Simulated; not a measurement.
**C₄H₁₀F₃NZr: single points with varied inputs**

Aim: run C₄H₁₀F₃NZr under a spread of inputs, and see what each costs and gives.

Computed with an electronic-structure code, Gaussian basis. Level: the settings change from run to run.

**1. The geometry**

The geometry comes from an earlier relaxation with PBE0-D4 in a triple-zeta def2 set; it is a stationary point, not always the lowest conformer. Zr takes a core potential in def2 sets; no spin-orbit term is included.

SMILES `CC(C)(C)[NH][Zr]([F])([F])[F]`, 19 atoms, charge 0, spin multiplicity 1.

Atoms are counted from 1 here; the program's logs count them from 0.

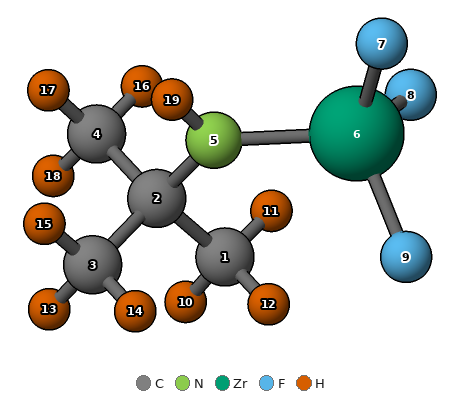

The structure; carbon grey, nitrogen green, zirconium teal, fluorine blue, hydrogen orange; atoms are numbered from 1 in the order of the file.

**2. wB97/def2-TZVPP**

Set apart from the defaults: atoms shaken by 0.03 Å, density fitting with def2-universal-jkfit, the search for lower states set to full.

The input, in.yaml:

```yaml
crystal:
  periodic: [false, false, false]
  atoms:
    - {symbol: C, position_ang: [0.467126, 0.951556, -0.948431]}
    - {symbol: C, position_ang: [-0.306096, -0.251578, -0.365736]}
    - {symbol: C, position_ang: [0.174864, -1.501400, -1.179438]}
    - {symbol: C, position_ang: [-1.771653, -0.116931, -0.631855]}
    - {symbol: N, position_ang: [0.041676, -0.351583, 1.020895]}
    - {symbol: Zr, position_ang: [1.211470, 0.841337, 2.188024]}
    - {symbol: F, position_ang: [1.158835, 0.073691, 3.909348]}
    - {symbol: F, position_ang: [0.476400, 2.669775, 2.173835]}
    - {symbol: F, position_ang: [2.913776, 0.836992, 1.443588]}
    - {symbol: H, position_ang: [0.194087, 1.017495, -2.012315]}
    - {symbol: H, position_ang: [0.080403, 1.861222, -0.498715]}
    - {symbol: H, position_ang: [1.488497, 0.880571, -0.856449]}
    - {symbol: H, position_ang: [-0.068237, -1.470055, -2.168262]}
    - {symbol: H, position_ang: [1.317601, -1.684456, -1.004832]}
    - {symbol: H, position_ang: [-0.329428, -2.422980, -0.717030]}
    - {symbol: H, position_ang: [-2.184764, 0.783155, -0.035845]}
    - {symbol: H, position_ang: [-2.384333, -1.019009, -0.149480]}
    - {symbol: H, position_ang: [-2.008874, 0.049085, -1.584870]}
    - {symbol: H, position_ang: [-0.412899, -1.210782, 1.454884]}
basis:
  gaussian: {orbitals: def2-TZVPP, fitting: {mean_field: def2-universal-jkfit}}
hamiltonian: {xc: {name: wB97}}
scf: {lower_state_search: full}
```

The run is started by

```
> dft run in.yaml --threads 5 --pin off --events-out ev --progress --plain --max-ram 66560MiB --backend cuda --devices 0, --max-vram 37GiB
```

The log of the run:

```text
Functional definition: wB97
  name "wB97"
  cite "Chai & Head-Gordon, J. Chem. Phys. 128, 084106 (2008) doi:10.1063/1.2834918"
  cite "Becke, J. Chem. Phys. 107, 8554 (1997) doi:10.1063/1.475007"
  parameter omega = 0.4/bohr
  parameter cx1 = 1.13116
  parameter cx2 = -2.74915
  parameter cx3 = 12.0900
  parameter cx4 = -5.71642
  parameter css1 = -2.55352
  parameter css2 = 11.8926
  parameter css3 = -26.9452
  parameter css4 = 17.0927
  parameter cos1 = 3.99051
  parameter cos2 = -17.0066
  parameter cos3 = 1.07292
  parameter cos4 = 8.88211
  # The coefficients of nought are those of the uniform gas.
  exchange = spin_sum(e_x_unif_sr(omega)*poly(b97_u_x, 1, cx1, cx2, cx3, cx4)) + exact_x_lr(omega)
  correlation = spin_sum(e_c_pw_same_spin*poly(b97_u_same, 1, css1, css2, css3, css4))
      + integral(e_c_pw_opposite_spin*poly(b97_u_opposite, 1, cos1, cos2, cos3, cos4))
1043 factors; integrals over basis functions are off by at most 1.6e0 eV
1043 factors; integrals over basis functions are off by at most 3.9e-5 eV
mean field evaluation 1: about -15229.6104 eV, gradient 8.8e1 eV
mean field evaluation 2: about -15229.6159 eV, gradient 8.8e1 eV
mean field evaluation 4: about -15243.5392 eV, gradient 1.1e1 eV
mean field evaluation 8: about -15243.7794 eV, gradient 1.3e-1 eV
mean field evaluation 16: about -15243.7789 eV, gradient 1.3e-4 eV
mean field evaluation 32: about -15243.7789 eV, gradient 4.4e-2 eV
mean field evaluation 64: about -15227.5830 eV, gradient 9.4e1 eV
mean field -15243.77894568 eV, -560.1985436491 hartree, gradient 3.3e-5 eV, S^2 0.000000; 3 other end points of the search recorded, 0 dependent functions left out
reference -15243.77892342 eV, -560.1985428312 hartree; 40, 40 occupied and 404, 404 virtual orbitals, 1043 factors
Total energy: -15243.77892342 eV, -560.1985428312 hartree
```

Wall time 22 s (1 × H100 (card shared with other runs) with 5 threads of AMD EPYC 7R13, shared host).

**3. wB97X/def2-mTZVPP**

Options: multiplicity 3, density fitting with def2-universal-jkfit, finite nuclei, high accuracy.

The input, in.yaml:

```yaml
crystal:
  periodic: [false, false, false]
  atoms:
    - {symbol: C, position_ang: [0.426247, 0.958474, -0.939679]}
    - {symbol: C, position_ang: [-0.296733, -0.269846, -0.395997]}
    - {symbol: C, position_ang: [0.192667, -1.520118, -1.121423]}
    - {symbol: C, position_ang: [-1.802409, -0.108498, -0.585556]}
    - {symbol: N, position_ang: [0.011666, -0.375756, 1.030896]}
    - {symbol: Zr, position_ang: [1.163602, 0.827368, 2.157857]}
    - {symbol: F, position_ang: [1.121746, 0.095927, 3.915590]}
    - {symbol: F, position_ang: [0.469580, 2.611402, 2.114267]}
    - {symbol: F, position_ang: [2.941552, 0.869686, 1.448354]}
    - {symbol: H, position_ang: [0.228666, 1.083913, -2.005491]}
    - {symbol: H, position_ang: [0.086065, 1.871688, -0.439358]}
    - {symbol: H, position_ang: [1.511167, 0.863516, -0.822012]}
    - {symbol: H, position_ang: [-0.024168, -1.462744, -2.191221]}
    - {symbol: H, position_ang: [1.270156, -1.640826, -0.991323]}
    - {symbol: H, position_ang: [-0.300715, -2.412528, -0.726425]}
    - {symbol: H, position_ang: [-2.159231, 0.785723, -0.070260]}
    - {symbol: H, position_ang: [-2.336653, -0.972046, -0.179690]}
    - {symbol: H, position_ang: [-2.057322, -0.024233, -1.645138]}
    - {symbol: H, position_ang: [-0.445894, -1.181093, 1.446610]}
basis:
  gaussian: {orbitals: def2-mTZVPP, fitting: {mean_field: def2-universal-jkfit}, nuclear_model: gaussian}
magnetization: {spin_polarized: true, initial_magnetization: 2}
hamiltonian: {xc: {name: wB97X}}
accuracy: high
output: {forces: true}
```

The run is started by

```
> dft run in.yaml --threads 5 --pin off --events-out ev --progress --plain --max-ram 66560MiB --backend cpu
```

The log of the run, shortened:

```text
Functional definition: wB97X
  name "wB97X"
  cite "Chai & Head-Gordon, J. Chem. Phys. 128, 084106 (2008) doi:10.1063/1.2834918"
  cite "Becke, J. Chem. Phys. 107, 8554 (1997) doi:10.1063/1.475007"
[...]
  # The coefficients of nought are those of the uniform gas.
[...]
      + exact_x_lr(omega)
[...]
      + integral(e_c_pw_opposite_spin*poly(b97_u_opposite, 1, cos1, cos2, cos3, cos4))
1043 factors; integrals over basis functions are off by at most 1.6e0 eV
1043 factors; integrals over basis functions are off by at most 6.7e-6 eV
[...]
mean field -15238.00506285 eV, -559.9863573691 hartree, gradient 7.3e-8 eV, S^2 2.004530; 4 other end points of the search recorded, 0 dependent functions left out
[...]
reference -15238.00505580 eV, -559.9863571100 hartree; 41, 39 occupied and 214, 216 virtual orbitals, 1043 factors
Total energy: -15238.00505580 eV, -559.9863571100 hartree
[...]
Atom 9 at     0.228666     1.083913    -2.005491 Å, force    -0.082166    -0.100280    -0.042455 eV/Å
Atom 10 at     0.086065     1.871688    -0.439358 Å, force     0.091885    -0.038412     0.016524 eV/Å
Atom 11 at     1.511167     0.863516    -0.822012 Å, force    -0.053229     0.064869     0.055583 eV/Å
Atom 12 at    -0.024168    -1.462744    -2.191221 Å, force    -0.022507     0.152933     0.100950 eV/Å
Atom 13 at     1.270156    -1.640826    -0.991323 Å, force     0.027570    -0.010067    -0.051674 eV/Å
Atom 14 at    -0.300715    -2.412528    -0.726425 Å, force    -0.001945    -0.054655    -0.036424 eV/Å
Atom 15 at    -2.159231     0.785723    -0.070260 Å, force    -0.033996     0.033686    -0.034935 eV/Å
Atom 16 at    -2.336653    -0.972046    -0.179690 Å, force    -0.059966    -0.013006    -0.020118 eV/Å
Atom 17 at    -2.057322    -0.024233    -1.645138 Å, force     0.178998     0.011049     0.047052 eV/Å
Atom 18 at    -0.445894    -1.181093     1.446610 Å, force    -0.538787    -0.704389    -0.153105 eV/Å
Dipole moment:    -0.953608    -0.893774    -1.201062 e Å
```

Wall time 2.6 min (5 threads of AMD EPYC 7R13, shared host); peak memory 2.8 GiB.

Largest force 4.684 eV/Å, dipole 8.53 D, ⟨S²⟩ 2.005.

**4. PBEsol/x2c-TZVPPall**

Options: coordinates scaled by 0.96.

The input, in.yaml:

```yaml
crystal:
  periodic: [false, false, false]
  atoms:
    - {symbol: C, position_ang: [0.409198, 0.920135, -0.902092]}
    - {symbol: C, position_ang: [-0.284864, -0.259052, -0.380157]}
    - {symbol: C, position_ang: [0.184960, -1.459313, -1.076566]}
    - {symbol: C, position_ang: [-1.730312, -0.104158, -0.562134]}
    - {symbol: N, position_ang: [0.011200, -0.360726, 0.989660]}
    - {symbol: Zr, position_ang: [1.117058, 0.794273, 2.071542]}
    - {symbol: F, position_ang: [1.076876, 0.092090, 3.758966]}
    - {symbol: F, position_ang: [0.450797, 2.506946, 2.029696]}
    - {symbol: F, position_ang: [2.823890, 0.834898, 1.390420]}
    - {symbol: H, position_ang: [0.219520, 1.040557, -1.925271]}
    - {symbol: H, position_ang: [0.082623, 1.796820, -0.421783]}
    - {symbol: H, position_ang: [1.450721, 0.828975, -0.789132]}
    - {symbol: H, position_ang: [-0.023201, -1.404234, -2.103572]}
    - {symbol: H, position_ang: [1.219349, -1.575193, -0.951670]}
    - {symbol: H, position_ang: [-0.288686, -2.316026, -0.697368]}
    - {symbol: H, position_ang: [-2.072862, 0.754294, -0.067449]}
    - {symbol: H, position_ang: [-2.243187, -0.933165, -0.172502]}
    - {symbol: H, position_ang: [-1.975029, -0.023264, -1.579333]}
    - {symbol: H, position_ang: [-0.428058, -1.133849, 1.388746]}
basis:
  gaussian: {orbitals: x2c-TZVPPall}
hamiltonian: {xc: {name: PBEsol}}
```

The run is started by

```
> dft run in.yaml --threads 5 --pin off --events-out ev --progress --plain --max-ram 66560MiB --backend cuda --devices 0, --max-vram 37GiB
```

The log of the run:

```text
Functional definition: PBEsol
  name "PBEsol"
  cite "Perdew et al., Phys. Rev. Lett. 100, 136406 (2008) doi:10.1103/PhysRevLett.100.136406"
  cite "Perdew, Burke & Ernzerhof, Phys. Rev. Lett. 77, 3865 (1996) doi:10.1103/PhysRevLett.77.3865"
  parent pbesol
  exchange = pbesol_x
  correlation = pbesol_c
2472 factors; their error is unknown
mean field evaluation 1: about -111731.2025 eV, gradient 1.2e2 eV
mean field evaluation 2: about -111504.0515 eV, gradient 3.3e2 eV
mean field evaluation 4: about -111760.0422 eV, gradient 3.3e1 eV
mean field evaluation 8: about -111762.0906 eV, gradient 3.5e-1 eV
mean field evaluation 16: about -111762.0539 eV, gradient 1.6e-2 eV
mean field -111762.05388016 eV, -4107.1797250549 hartree, gradient 5.4e-5 eV, S^2 0.000000; 0 other end points of the search recorded, 0 dependent functions left out
reference -111762.05396975 eV, -4107.1797283474 hartree; 54, 54 occupied and 413, 413 virtual orbitals, 2472 factors
Total energy: -111762.05396975 eV, -4107.1797283474 hartree
Relativity: scalar
```

Wall time 11 s (1 × H100 (card shared with other runs) with 5 threads of AMD EPYC 7R13, shared host).

**5. PBE0/STO-3G**

This run has D3(BJ) with three-body dispersion.

The input, in.yaml:

```yaml
crystal:
  periodic: [false, false, false]
  atoms:
    - {symbol: C, position_ang: [0.426247, 0.958474, -0.939679]}
    - {symbol: C, position_ang: [-0.296733, -0.269846, -0.395997]}
    - {symbol: C, position_ang: [0.192667, -1.520118, -1.121423]}
    - {symbol: C, position_ang: [-1.802409, -0.108498, -0.585556]}
    - {symbol: N, position_ang: [0.011666, -0.375756, 1.030896]}
    - {symbol: Zr, position_ang: [1.163602, 0.827368, 2.157857]}
    - {symbol: F, position_ang: [1.121746, 0.095927, 3.915590]}
    - {symbol: F, position_ang: [0.469580, 2.611402, 2.114267]}
    - {symbol: F, position_ang: [2.941552, 0.869686, 1.448354]}
    - {symbol: H, position_ang: [0.228666, 1.083913, -2.005491]}
    - {symbol: H, position_ang: [0.086065, 1.871688, -0.439358]}
    - {symbol: H, position_ang: [1.511167, 0.863516, -0.822012]}
    - {symbol: H, position_ang: [-0.024168, -1.462744, -2.191221]}
    - {symbol: H, position_ang: [1.270156, -1.640826, -0.991323]}
    - {symbol: H, position_ang: [-0.300715, -2.412528, -0.726425]}
    - {symbol: H, position_ang: [-2.159231, 0.785723, -0.070260]}
    - {symbol: H, position_ang: [-2.336653, -0.972046, -0.179690]}
    - {symbol: H, position_ang: [-2.057322, -0.024233, -1.645138]}
    - {symbol: H, position_ang: [-0.445894, -1.181093, 1.446610]}
basis:
  gaussian: {orbitals: STO-3G}
hamiltonian: {xc: {name: PBE0}, dispersion: d3bjatm}
```

The run is started by

```
> dft run in.yaml --threads 5 --pin off --events-out ev --progress --plain --max-ram 66560MiB --backend cpu
```

The log of the run:

```text
Functional definition: PBE0
  name "PBE0"
  cite "Adamo & Barone, J. Chem. Phys. 110, 6158 (1999) doi:10.1063/1.478522"
  cite "Perdew, Burke & Ernzerhof, Phys. Rev. Lett. 77, 3865 (1996) doi:10.1103/PhysRevLett.77.3865"
  parent pbe
  parameter a = 0.25
  parameter kappa = 0.804
  parameter beta = 0.06672455060314922
  exchange = (1 - a)*pbe_x(kappa = kappa, mu = beta*pi^2/3) + a*exact_x
  correlation = pbe_c(beta = beta)
1055 factors; integrals over basis functions are off by at most 4.9e-5 eV
mean field evaluation 1: about -109124.7860 eV, gradient 2.1e1 eV
mean field evaluation 2: about -109123.3758 eV, gradient 3.2e1 eV
mean field evaluation 4: about -109126.1782 eV, gradient 1.4e0 eV
mean field evaluation 8: about -109126.1076 eV, gradient 9.8e-2 eV
mean field -109126.10758620 eV, -4010.3104854604 hartree, gradient 3.0e-5 eV, S^2 0.000000; 0 other end points of the search recorded, 0 dependent functions left out
reference -109126.10760924 eV, -4010.3104863071 hartree; 54, 54 occupied and 23, 23 virtual orbitals, 1055 factors
Total energy: -109126.55767813 eV, -4010.3270260338 hartree
```

It took 3.5 s on 5 threads of AMD EPYC 7R13, shared host.

**6. wB97X/STO-3G**

Set apart from the defaults: multiplicity 3, atoms shaken by 0.15 Å, the search for lower states set to full.

The input, in.yaml:

```yaml
crystal:
  periodic: [false, false, false]
  atoms:
    - {symbol: C, position_ang: [0.445695, 1.123902, -0.886824]}
    - {symbol: C, position_ang: [-0.323287, -0.571256, -0.421857]}
    - {symbol: C, position_ang: [-0.183788, -1.609334, -0.879918]}
    - {symbol: C, position_ang: [-1.657507, -0.308347, -0.591436]}
    - {symbol: N, position_ang: [-0.325958, -0.400827, 1.228536]}
    - {symbol: Zr, position_ang: [1.462505, 1.022859, 2.104277]}
    - {symbol: F, position_ang: [0.958393, 0.115340, 3.976298]}
    - {symbol: F, position_ang: [0.289409, 2.548256, 2.100526]}
    - {symbol: F, position_ang: [2.903247, 0.861332, 1.661231]}
    - {symbol: H, position_ang: [0.161809, 1.010645, -2.000378]}
    - {symbol: H, position_ang: [0.072678, 2.137852, -0.380995]}
    - {symbol: H, position_ang: [1.316002, 0.954057, -0.851548]}
    - {symbol: H, position_ang: [0.385507, -1.804750, -2.095164]}
    - {symbol: H, position_ang: [1.240161, -1.283905, -0.932503]}
    - {symbol: H, position_ang: [-0.395736, -2.676231, -0.647990]}
    - {symbol: H, position_ang: [-2.106641, 0.758813, 0.038194]}
    - {symbol: H, position_ang: [-2.050638, -1.129390, -0.086409]}
    - {symbol: H, position_ang: [-2.023198, -0.093888, -1.646657]}
    - {symbol: H, position_ang: [-0.640392, -1.268683, 1.438043]}
basis:
  gaussian: {orbitals: STO-3G}
magnetization: {spin_polarized: true, initial_magnetization: 2}
hamiltonian: {xc: {name: wB97X}}
scf: {lower_state_search: full}
output: {forces: true}
```

Launched as before.

The log of the run, shortened:

```text
Functional definition: wB97X
  name "wB97X"
  cite "Chai & Head-Gordon, J. Chem. Phys. 128, 084106 (2008) doi:10.1063/1.2834918"
  cite "Becke, J. Chem. Phys. 107, 8554 (1997) doi:10.1063/1.475007"
[...]
  # The coefficients of nought are those of the uniform gas.
[...]
      + exact_x_lr(omega)
[...]
      + integral(e_c_pw_opposite_spin*poly(b97_u_opposite, 1, cos1, cos2, cos3, cos4))
1055 factors; integrals over basis functions are off by at most 5.9e-5 eV
311 factors; integrals over basis functions are off by at most 3.1e-6 eV
[...]
mean field -109119.28788518 eV, -4010.0598660705 hartree, gradient 2.3e-5 eV, S^2 2.009404; 14 other end points of the search recorded, 0 dependent functions left out
[...]
reference -109119.28785968 eV, -4010.0598651334 hartree; 55, 53 occupied and 22, 24 virtual orbitals, 1055 factors
Total energy: -109119.28785968 eV, -4010.0598651334 hartree
[...]
Atom 9 at     0.161809     1.010645    -2.000378 Å, force     0.190663     1.059601     1.801458 eV/Å
Atom 10 at     0.072678     2.137852    -0.380995 Å, force     0.715128    -3.232559    -1.184760 eV/Å
Atom 11 at     1.316002     0.954057    -0.851548 Å, force    15.764524    -2.218563     1.087303 eV/Å
Atom 12 at     0.385507    -1.804750    -2.095164 Å, force    -3.684583     1.453911     3.456162 eV/Å
Atom 13 at     1.240161    -1.283905    -0.932503 Å, force    -2.525230    -3.503237     1.317332 eV/Å
Atom 14 at    -0.395736    -2.676231    -0.647990 Å, force    -0.210586     1.158995     0.878808 eV/Å
Atom 15 at    -2.106641     0.758813     0.038194 Å, force     1.743843    -4.277444    -2.247729 eV/Å
Atom 16 at    -2.050638    -1.129390    -0.086409 Å, force    -3.234993    -1.966902     0.368279 eV/Å
Atom 17 at    -2.023198    -0.093888    -1.646657 Å, force     0.601250    -1.127617     1.289176 eV/Å
Atom 18 at    -0.640392    -1.268683     1.438043 Å, force    -3.087501    -7.356240     2.622972 eV/Å
Dipole moment:     0.065440    -0.642988    -1.121380 e Å
```

Wall time 92 s (5 threads of AMD EPYC 7R13, shared host).

Largest force 40.675 eV/Å, dipole 6.22 D, ⟨S²⟩ 2.009.

**7. PBE0-DH/def2-SVPD**

Set apart from the defaults: a grid of angular degree 11.

The input, in.yaml:

```yaml
crystal:
  periodic: [false, false, false]
  atoms:
    - {symbol: C, position_ang: [0.426247, 0.958474, -0.939679]}
    - {symbol: C, position_ang: [-0.296733, -0.269846, -0.395997]}
    - {symbol: C, position_ang: [0.192667, -1.520118, -1.121423]}
    - {symbol: C, position_ang: [-1.802409, -0.108498, -0.585556]}
    - {symbol: N, position_ang: [0.011666, -0.375756, 1.030896]}
    - {symbol: Zr, position_ang: [1.163602, 0.827368, 2.157857]}
    - {symbol: F, position_ang: [1.121746, 0.095927, 3.915590]}
    - {symbol: F, position_ang: [0.469580, 2.611402, 2.114267]}
    - {symbol: F, position_ang: [2.941552, 0.869686, 1.448354]}
    - {symbol: H, position_ang: [0.228666, 1.083913, -2.005491]}
    - {symbol: H, position_ang: [0.086065, 1.871688, -0.439358]}
    - {symbol: H, position_ang: [1.511167, 0.863516, -0.822012]}
    - {symbol: H, position_ang: [-0.024168, -1.462744, -2.191221]}
    - {symbol: H, position_ang: [1.270156, -1.640826, -0.991323]}
    - {symbol: H, position_ang: [-0.300715, -2.412528, -0.726425]}
    - {symbol: H, position_ang: [-2.159231, 0.785723, -0.070260]}
    - {symbol: H, position_ang: [-2.336653, -0.972046, -0.179690]}
    - {symbol: H, position_ang: [-2.057322, -0.024233, -1.645138]}
    - {symbol: H, position_ang: [-0.445894, -1.181093, 1.446610]}
basis:
  gaussian: {orbitals: def2-SVPD, final_grid: {core_spheres: 5, valence_spheres: 4, degree: 11}}
hamiltonian: {xc: {name: PBE0-DH}}
```

The run is started by

```
> dft run in.yaml --threads 5 --pin off --events-out ev --progress --plain --max-ram 66560MiB --backend cuda --devices 0, --max-vram 37GiB
```

The log of the run, shortened:

```text
Functional definition: PBE0-DH
  name "PBE0-DH"
  cite "Brémond & Adamo, J. Chem. Phys. 135, 024106 (2011) doi:10.1063/1.3604569"
  cite "Perdew, Burke & Ernzerhof, Phys. Rev. Lett. 77, 3865 (1996) doi:10.1103/PhysRevLett.77.3865"
[...]
2774 factors; integrals over basis functions are off by at most 1.1e-3 eV
[...]
mean field -15207.18573749 eV, -558.8537680519 hartree, gradient 2.0e-6 eV, S^2 0.000000; 0 other end points of the search recorded, 0 dependent functions left out
8 core orbitals not correlated: weight in the atoms' cores, before any rotation towards them, 1.000 or more for the frozen orbitals, at most 0.000 for the correlated occupied ones
reference -15207.18577778 eV, -558.8537695325 hartree; 32, 32 occupied and 243, 243 virtual orbitals, 2774 factors
second order -55.92363044 eV of doubles, -0.00000000 eV of singles
Total energy: -15214.17623158 eV, -559.1106639716 hartree
```

Wall time 11 s (1 × H100 (card shared with other runs) with 5 threads of AMD EPYC 7R13, shared host); peak host memory 1.6 GiB.

(Continued in part 2 of 2.)
